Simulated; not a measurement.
**Geometry relaxation, with input and output: Rh₁₂H (part 1 of 2)**

The run: geometry relaxation of Rh₁₂H (slab, 13 atoms in the cell). Method and program: DFT PBE, scalar-relativistic, plane waves, PAW, PAW set soft_1, no spin polarisation.

The structure derives from an entry of the Crystallography Open Database. The input holds or restrains some coordinates. Forces given for the steps count only the free coordinates. Figures and captions count atoms from 1; the log counts them from 0 in places.

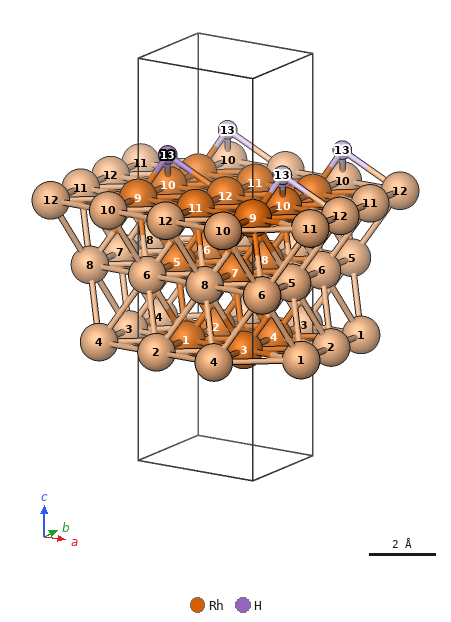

The structure as given in the input (ball-and-stick view of the cell of the calculation, with the vacuum cut short, seen slightly off an axis; neighbours outside the cell are drawn fainter; atoms are numbered from 1 in the order of the input). An atom can appear more than once, as a periodic image. Near neighbours in the periodic cell (some may lie outside the picture): Rh has 9 Rh at 2.66 to 2.71 Å; Rh has 12 Rh at 2.66 to 2.71 Å; Rh has 1 H at 1.64 to 2.26 Å and 9 Rh at 2.66 to 2.71 Å; H has 3 Rh at 1.64 to 2.26 Å.

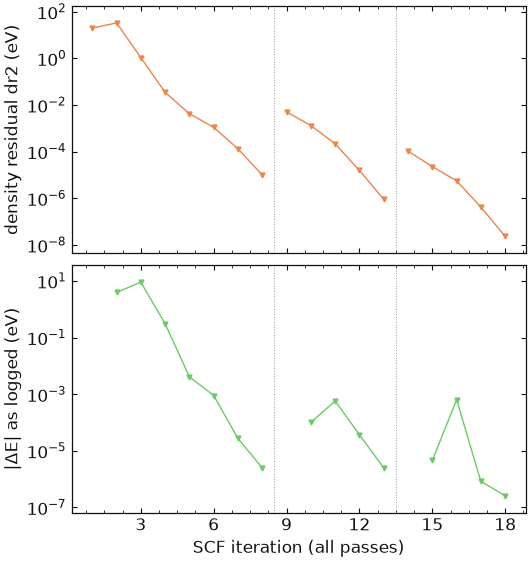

Convergence of the self-consistent field: density residual dr2 and size of the energy change against the SCF iteration. The dotted lines part the SCF passes of the relaxation: geometry steps, rejected trials and re-solves on a re-selected basis. The passes take 8, 5 and 5 iterations.

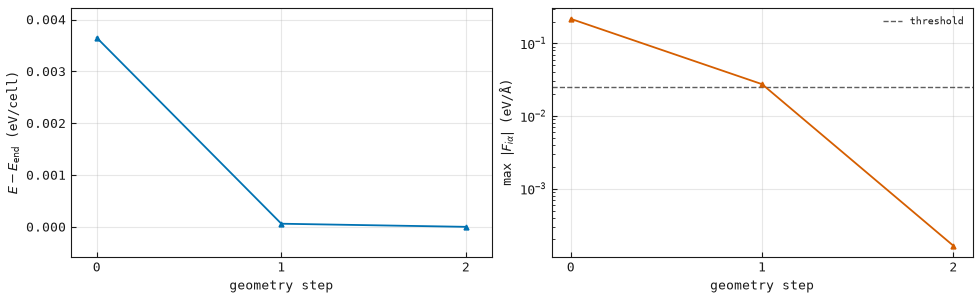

Progress of the restrained relaxation, step by step (the first geometry is step 0 here and step 1 in the log).

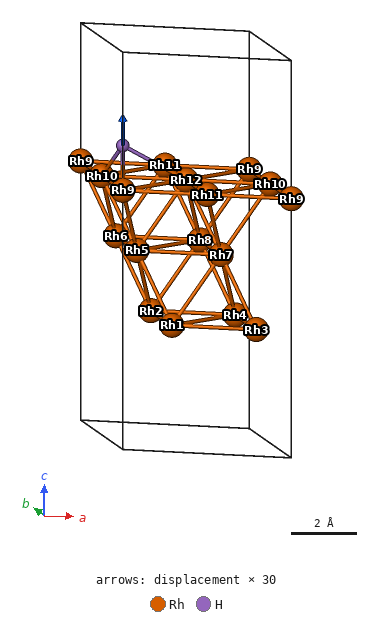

The starting structure with the displacements as blue arrows, magnified 30 times (ball-and-stick view of the cell of the calculation, with the vacuum cut short, seen slightly off an axis). H13 moves most: 0.034 Å. Rh stays in place. The lattice vectors keep their values. Distances before and after: Rh10–H13 1.638 → 1.661 Å, Rh9–H13 1.976 → 1.995 Å, Rh12–H13 2.264 → 2.281 Å. After 2 geometry steps the energy has fallen by 3.6 meV per cell of the calculation. Largest force component: 0.22 eV/Å at the start, 0.00016 eV/Å at the end. (Atoms are counted from 1 in the order of the input.)

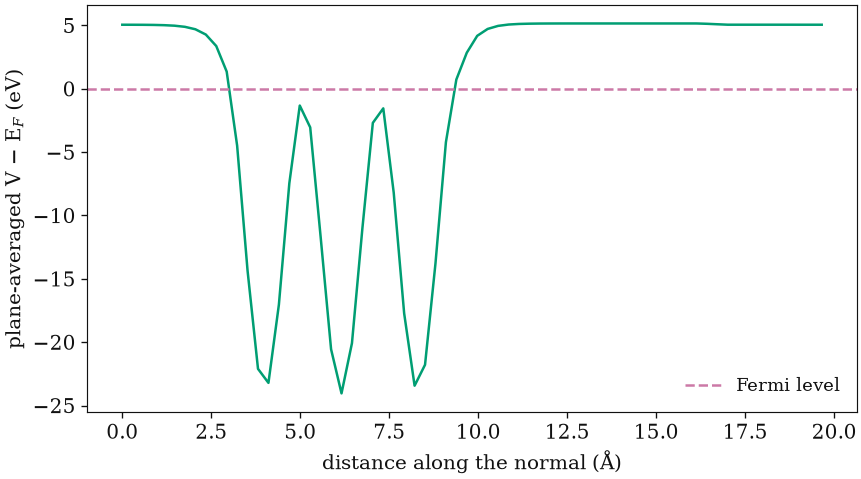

Plane average of the electrostatic potential energy of an electron across the cell, from the Fermi level. The vacuum level lies 5.16 eV above the Fermi level on the upper side and 5.06 eV on the lower.

The input that produced these results follows, with the program's output.

Input:
```yaml
crystal:
  lattice:
    - [5.4165863251, 0.0, 0.0]
    - [-2.7082931626, 4.6909013593, 0.0]
    - [0.0, 0.0, 19.796611923]
  atoms:
    - { symbol: Rh, position: [0.3333333333, 0.1666666667, 0.2020547766] }
    - { symbol: Rh, position: [0.3333333333, 0.6666666667, 0.2020547766] }
    - { symbol: Rh, position: [0.8333333333, 0.1666666667, 0.2020547766] }
    - { symbol: Rh, position: [0.8333333333, 0.6666666667, 0.2020547766] }
    - { symbol: Rh, position: [0.1666666667, 0.3333333333, 0.3106031937] }
    - { symbol: Rh, position: [0.1666666667, 0.8333333333, 0.3106031937] }
    - { symbol: Rh, position: [0.6666666667, 0.3333333333, 0.3106031937] }
    - { symbol: Rh, position: [0.6666666667, 0.8333333333, 0.3106031937] }
    - { symbol: Rh, position: [0.0, 0.0, 0.4190925172] }
    - { symbol: Rh, position: [0.0, 0.5, 0.4190925172] }
    - { symbol: Rh, position: [0.5, 0.0, 0.4190925172] }
    - { symbol: Rh, position: [0.5, 0.5, 0.4190925172] }
    - { symbol: H, position: [0.0833333333, 0.3333333333, 0.4757161396] }
basis:
  ecutwfc: 420
kpoints:
  mp_grid: { grid: [6, 6, 1] }
hamiltonian:
  xc: pbe
  pseudopotentials: { kind: paw, paw: { folder: soft_1 } }
scf:
  occupations: { method: gaussian, width: 0.1 }
output:
  forces: true
  eigenvalues: true
relax:
  adjacent_minimum: "off"
  f_tol: 0.025
  max_steps: 16
  constraints:
    - { sites: [0, 1, 2, 3, 4, 5, 6, 7, 8, 9, 10, 11] }
    - { sites: [12], fix: xy }
efield:
  axis: 3
  dipole_correction: true
  ramp_width: 0.04
```

Command:
```bash
dft run input.yaml --threads 4 --pin off --max-ram 12288MiB --backend cpu --events-out ev --progress --plain --runs-dir out
```

What the program printed:
```
Engine: dft, aarch64-unknown-linux-gnu
Pseudopotentials: kind: paw
Pseudopotential: Rh, paw, valence charge 17, recommended cutoff 420 eV (normal), [file]
Pseudopotential: H, paw, valence charge 1, recommended cutoff 420 eV (normal), [file]
Functional definition: PBE
  parameter kappa = 0.804
  parameter beta = 0.06672455060314922
  exchange = pbe_x(kappa = kappa, mu = beta*pi^2/3)
  correlation = pbe_c(beta = beta)
Crystal: 13 atoms, lattice volume = 503.006 Å³
Basis set: ecut = 420 eV, 9733 PW (Γ), exchange–correlation on 80×80×270 points (8 copies of the dense FFT grid, shifted against one another)
Bands: 123, of which v1, the nominal top of the filled ones, is band 103 counted from 1 (102 counted from 0)
Symmetry: 1 space group operations
Space group: P1 (ITA 1), of the structure as read, at distance tolerance 8.0e-5 Å
k-points: 20 of 36 (time reversal used)
Non-local potential: Rh, projectors of the file, l = 0: 3, l = 1: 2, l = 2: 2, l = 3: 1
Non-local potential: H, projectors of the file, l = 0: 2, l = 1: 1
PAW form: soft (Blöchl's): semilocal exchange-correlation on the pseudo side does not see the compensation charge
PAW one-centre angular grid: Rh, 590 points (default); XC on 64 Gauss nodes
PAW one-centre angular grid: H, 110 points (default); XC on 64 Gauss nodes
Initial density: superposition of atomic densities (neutral atoms: chi_scale 0, normalization atom)
Initial wavefunctions: pseudopotential atomic-orbital guess
Functional: x = pbe(κ = 0.804, μ = 0.2195149727645171), c = pbe(β = 0.06672455060314922)
SCF iter   1: F=—  HF=-76850.451107 eV  |F-HF|=—  |Δ(HF+E_count)|=         —  Δρ=5.93e-2  dr2=1.95e1  ethr=3.10e-3  p=-0.000 e·Å  D=-1.22e-6 V/Å  ΔV_dip=0.00 eV  dr2_dipole=4.28e-1  V_vac-E_F(+/−)=5.74/5.74 eV  ⟨swp⟩=8.2  Hψ=10794  notcnv=0  defer=9
efield: sawtooth ramp at fractional position 0.8189 (placed from the atoms, in the widest stretch of the axis that holds none; the zero of the levels goes with the place), width 0.0400; the density the first Hamiltonian is built on has a dipole p = -0.000 e·Å; the dipole correction subtracts the counter field D = -1.22e-6 V/Å, which shifts the + side's vacuum level by +0.00 eV against the − side's; the planar-averaged density in the ramp window peaks in size at 1.5e-5 e/Å³
preconditioner: auto → LDOS  [metal: Δε(μ)=0.057 eV  Ē_g=5.401 eV  σ=0.100 eV  W_gap=0.30  n_scr=110 (ndim 8)  ℏωp=17.3 eV  f_vac=0.590  D(μ)=15.36/eV (n_scr^D=110)  β→1.0]
SCF iter   2: F=—  HF=-76854.353942 eV  |F-HF|=—  |Δ(HF+E_count)|=    3.90e0  Δρ=7.36e-2  dr2=3.27e1  ethr=3.10e-3  p=-0.041 e·Å  D=-1.46e-2 V/Å  ΔV_dip=0.29 eV  dr2_dipole=3.90e-1  V_vac-E_F(+/−)=5.29/5.00 eV  ⟨swp⟩=3.5  Hψ=6470  notcnv=0  defer=179
SCF iter   3: F=—  HF=-76845.315273 eV  |F-HF|=—  |Δ(HF+E_count)|=    9.04e0  Δρ=1.43e-2  dr2=1.07e0  ethr=3.10e-3  p=-0.019 e·Å  D=-6.78e-3 V/Å  ΔV_dip=0.13 eV  dr2_dipole=9.46e-3  V_vac-E_F(+/−)=5.37/5.23 eV  ⟨swp⟩=2.8  Hψ=5257  notcnv=0  defer=154
SCF iter   4: F=—  HF=-76845.007945 eV  |F-HF|=—  |Δ(HF+E_count)|=   3.07e-1  Δρ=2.41e-3  dr2=3.43e-2  ethr=5.23e-4  p=-0.015 e·Å  D=-5.34e-3 V/Å  ΔV_dip=0.11 eV  dr2_dipole=1.56e-5  V_vac-E_F(+/−)=5.21/5.11 eV  ⟨swp⟩=3.5  Hψ=6193  notcnv=0  defer=167
SCF iter   5: F=—  HF=-76845.003846 eV  |F-HF|=—  |Δ(HF+E_count)|=   4.10e-3  Δρ=6.97e-4  dr2=4.19e-3  ethr=1.67e-5  p=-0.012 e·Å  D=-4.48e-3 V/Å  ΔV_dip=0.09 eV  dr2_dipole=1.03e-4  V_vac-E_F(+/−)=5.20/5.11 eV  ⟨swp⟩=2.0  Hψ=3396  notcnv=0  defer=167
SCF iter   6: F=—  HF=-76845.004743 eV  |F-HF|=—  |Δ(HF+E_count)|=   8.97e-4  Δρ=2.59e-4  dr2=1.09e-3  ethr=2.04e-6  p=-0.013 e·Å  D=-4.70e-3 V/Å  ΔV_dip=0.09 eV  dr2_dipole=5.33e-5  V_vac-E_F(+/−)=5.17/5.07 eV  ⟨swp⟩=3.3  Hψ=4623  notcnv=0  defer=167
SCF iter   7: F=—  HF=-76845.004770 eV  |F-HF|=—  |Δ(HF+E_count)|=   2.72e-5  Δρ=1.50e-4  dr2=1.30e-4  ethr=5.31e-7  p=-0.013 e·Å  D=-4.51e-3 V/Å  ΔV_dip=0.09 eV  dr2_dipole=7.02e-9  V_vac-E_F(+/−)=5.15/5.07 eV  ⟨swp⟩=2.0  Hψ=3391  notcnv=0  defer=167
SCF iter   8: F=-76845.004771 eV  HF=-76845.004773 eV  |F-HF|=1.66e-6  |Δ(HF+E_count)|=   2.49e-6  Δρ=3.76e-5  dr2=9.87e-6  ethr=7.62e-9  p=-0.013 e·Å  D=-4.55e-3 V/Å  ΔV_dip=0.09 eV  dr2_dipole=1.75e-8  V_vac-E_F(+/−)=5.15/5.06 eV  ⟨swp⟩=13.3  Hψ=12450  notcnv=0
SCF 1 converged in 8 iterations: F = -76845.004771 eV  dr2 = 9.87e-6
  greatest PAW one-centre occupation: 1.000 electrons in one spin orbital (limit 2), on the Rh atom at site 4 (counted from 0), in its partial waves of l = 0
relax step   1: F+E_penalty+E_count = -76845.00477103 eV  Δ(F+E_penalty+E_count) = +0.000e0 eV  max|allowed force component| = 2.182e-1 eV/Å  Δτ_max = 0.0000 Å  (8 SCF iters, dr2 threshold 1.56e-5 eV, accepted)
Initial density: handed on by an earlier stage of this run
Initial wavefunctions: those handed on with the density
iter 1 solved again at ethr=2.47e-6 eV; its pass at ethr=3.10e-3 eV (dr2=5.05e-3 eV) is discarded
SCF iter   1: F=—  HF=-76845.007917 eV  |F-HF|=—  |Δ(HF+E_count)|=         —  Δρ=6.22e-4  dr2=5.00e-3  ethr=2.47e-6  p=-0.013 e·Å  D=-4.55e-3 V/Å  ΔV_dip=0.09 eV  dr2_dipole=9.67e-4  V_vac-E_F(+/−)=5.15/5.06 eV  ⟨swp⟩=2.1  Hψ=6734  notcnv=0  defer=58
efield: sawtooth ramp at fractional position 0.8189 (handed on by an earlier solve), width 0.0400; the density the first Hamiltonian is built on has a dipole p = -0.013 e·Å; the dipole correction subtracts the counter field D = -4.55e-3 V/Å, which shifts the + side's vacuum level by +0.09 eV against the − side's; the planar-averaged density in the ramp window peaks in size at 1.4e-5 e/Å³
preconditioner: auto → LDOS  [metal: Δε(μ)=0.025 eV  Ē_g=5.173 eV  σ=0.100 eV  W_gap=0.14  n_scr=110 (ndim 8)  ℏωp=17.3 eV  f_vac=0.597  D(μ)=18.21/eV (n_scr^D=136)  β→1.0]
SCF iter   2: F=—  HF=-76845.007816 eV  |F-HF|=—  |Δ(HF+E_count)|=   1.01e-4  Δρ=3.07e-4  dr2=1.30e-3  ethr=2.44e-6  p=-0.014 e·Å  D=-4.98e-3 V/Å  ΔV_dip=0.10 eV  dr2_dipole=2.34e-4  V_vac-E_F(+/−)=5.16/5.06 eV  ⟨swp⟩=2.0  Hψ=3322  notcnv=0  defer=58
SCF iter   3: F=—  HF=-76845.008392 eV  |F-HF|=—  |Δ(HF+E_count)|=   5.76e-4  Δρ=1.44e-4  dr2=2.15e-4  ethr=6.36e-7  p=-0.014 e·Å  D=-4.86e-3 V/Å  ΔV_dip=0.10 eV  dr2_dipole=1.17e-5  V_vac-E_F(+/−)=5.16/5.06 eV  ⟨swp⟩=2.9  Hψ=3767  notcnv=0  defer=58
SCF iter   4: F=—  HF=-76845.008355 eV  |F-HF|=—  |Δ(HF+E_count)|=   3.71e-5  Δρ=3.32e-5  dr2=1.54e-5  ethr=1.05e-7  p=-0.014 e·Å  D=-4.90e-3 V/Å  ΔV_dip=0.10 eV  dr2_dipole=2.23e-6  V_vac-E_F(+/−)=5.16/5.06 eV  ⟨swp⟩=3.0  Hψ=4102  notcnv=0  defer=58
SCF iter   5: F=-76845.008359 eV  HF=-76845.008358 eV  |F-HF|=8.45e-7  |Δ(HF+E_count)|=   2.47e-6  Δρ=1.12e-5  dr2=8.92e-7  ethr=1.45e-9  p=-0.014 e·Å  D=-4.92e-3 V/Å  ΔV_dip=0.10 eV  dr2_dipole=2.15e-8  V_vac-E_F(+/−)=5.16/5.06 eV  ⟨swp⟩=11.6  Hψ=11319  notcnv=0
SCF 2 converged in 5 iterations: F = -76845.008359 eV  dr2 = 8.92e-7
relax step   2: F+E_penalty+E_count = -76845.00835860 eV  Δ(F+E_penalty+E_count) = -3.588e-3 eV  max|allowed force component| = 2.748e-2 eV/Å  Δτ_max = 0.0293 Å  (5 SCF iters, dr2 threshold 2.98e-6 eV, accepted)
SCF iter   1: F=—  HF=-76845.007787 eV  |F-HF|=—  |Δ(HF+E_count)|=         —  Δρ=9.17e-5  dr2=1.04e-4  ethr=5.43e-7  p=-0.014 e·Å  D=-4.92e-3 V/Å  ΔV_dip=0.10 eV  dr2_dipole=1.92e-5  V_vac-E_F(+/−)=5.15/5.06 eV  ⟨swp⟩=3.0  Hψ=4037  notcnv=0
efield: sawtooth ramp at fractional position 0.8189 (handed on by an earlier solve), width 0.0400; the density the first Hamiltonian is built on has a dipole p = -0.014 e·Å; the dipole correction subtracts the counter field D = -4.92e-3 V/Å, which shifts the + side's vacuum level by +0.10 eV against the − side's; the planar-averaged density in the ramp window peaks in size at 1.4e-5 e/Å³
preconditioner: auto → LDOS  [metal: Δε(μ)=0.024 eV  Ē_g=5.172 eV  σ=0.100 eV  W_gap=0.14  n_scr=110 (ndim 8)  ℏωp=17.3 eV  f_vac=0.598  D(μ)=18.18/eV (n_scr^D=136)  β→1.0]
SCF iter   2: F=—  HF=-76845.007783 eV  |F-HF|=—  |Δ(HF+E_count)|=   4.55e-6  Δρ=4.13e-5  dr2=2.27e-5  ethr=5.09e-8  p=-0.014 e·Å  D=-4.97e-3 V/Å  ΔV_dip=0.10 eV  dr2_dipole=3.70e-6  V_vac-E_F(+/−)=5.16/5.06 eV  ⟨swp⟩=2.2  Hψ=3841  notcnv=0
SCF iter   3: F=—  HF=-76845.008420 eV  |F-HF|=—  |Δ(HF+E_count)|=   6.37e-4  Δρ=2.27e-5  dr2=5.52e-6  ethr=1.11e-8  p=-0.014 e·Å  D=-4.96e-3 V/Å  ΔV_dip=0.10 eV  dr2_dipole=1.55e-7  V_vac-E_F(+/−)=5.16/5.06 eV  ⟨swp⟩=3.0  Hψ=3884  notcnv=0
SCF iter   4: F=—  HF=-76845.008419 eV  |F-HF|=—  |Δ(HF+E_count)|=   8.27e-7  Δρ=5.64e-6  dr2=4.14e-7  ethr=2.69e-9  p=-0.014 e·Å  D=-4.97e-3 V/Å  ΔV_dip=0.10 eV  dr2_dipole=5.57e-8  V_vac-E_F(+/−)=5.16/5.06 eV  ⟨swp⟩=3.0  Hψ=4255  notcnv=0
SCF iter   5: F=-76845.008419 eV  HF=-76845.008419 eV  |F-HF|=9.99e-8  |Δ(HF+E_count)|=   2.60e-7  Δρ=1.91e-6  dr2=2.30e-8  ethr=4.88e-11  p=-0.014 e·Å  D=-4.97e-3 V/Å  ΔV_dip=0.10 eV  dr2_dipole=3.32e-10  V_vac-E_F(+/−)=5.16/5.06 eV  ⟨swp⟩=10.9  Hψ=10729  notcnv=0
SCF 3 converged in 5 iterations: F = -76845.008419 eV  dr2 = 2.30e-8
```

A run of the PBE relaxation behind this (13 atoms in its input) took 75 s (wall time) on 4 threads of Arm Neoverse V2, with a peak memory of 1.9 GiB. The host was shared with other jobs. The program was a development build.
